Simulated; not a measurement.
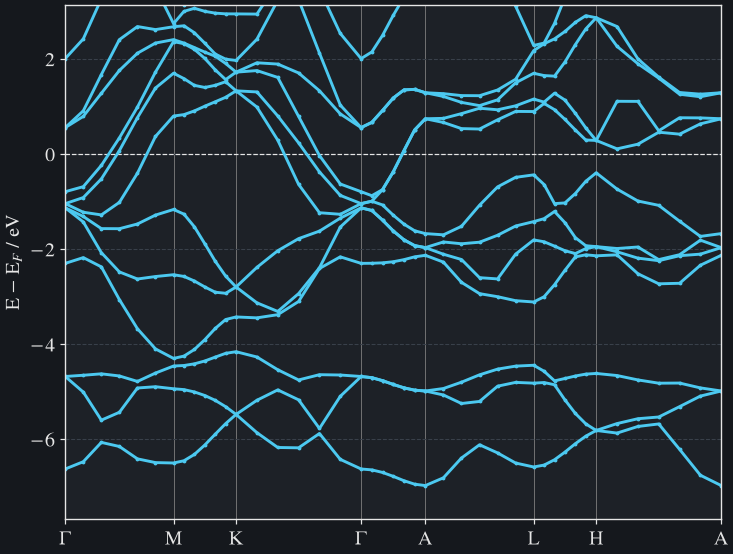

Band structure. Energies are counted from the Fermi level. The path runs straight from each named point to the next. The path has few k points, so lines between them are rough.

Q: What lattice type does the k path imply?

A: A hexagonal (primitive) lattice: the path Γ–M–K–Γ–A–L–H–A runs through the special points of its Brillouin zone.

System: CdI2-type Mo₂C, space group P-3m1 (No. 164), 3 atoms in the cell, strain xy of 0.04.

```cif
data_structure
_symmetry_space_group_name_H-M 'P 1'
_symmetry_Int_Tables_number 1
_cell_length_a 3.1783
_cell_length_b 3.1783
_cell_length_c 4.6390
_cell_angle_alpha 90.000
_cell_angle_beta 90.000
_cell_angle_gamma 120.000
_cell_volume 40.58
loop_
_atom_site_label
_atom_site_type_symbol
_atom_site_fract_x
_atom_site_fract_y
_atom_site_fract_z
_atom_site_occupancy
Mo1 Mo 0.66667 0.33333 0.75023 1
Mo2 Mo 0.33333 0.66667 0.24977 1
C1 C 0.00000 0.00000 0.50000 1
```

Level of theory: PBEsol, all-electron LAPW, no spin polarisation, no spin-orbit coupling, 10×10×6 k mesh, Fermi-Dirac smearing of 0.05 eV.

Q: Metal, semiconductor or insulator?

A: A metal: bands cross the Fermi level along this path.

Q: Which levels at M lie nearest to the Fermi level?

A: At M the nearest levels lie 1.17 eV below and 0.79 eV above the Fermi level.

The cell is at −25 GPa in this functional. The cell comes from a database of computed structures, and whether it is the stable form of this composition wasn't checked. Bands are joined in order of energy, so crossings between the computed points show as kinks or gaps.

The PBEsol band structure behind this (3 atoms in its input) took 20 s on 2 threads of Arm Neoverse V2, with a peak memory of 0.45 GiB. The command was `dft run input.yaml --threads 2 --pin off --max-ram 8192MiB --backend cpu --events-out ev --progress --plain --runs-dir out`. The host was shared, and the program was a development build.
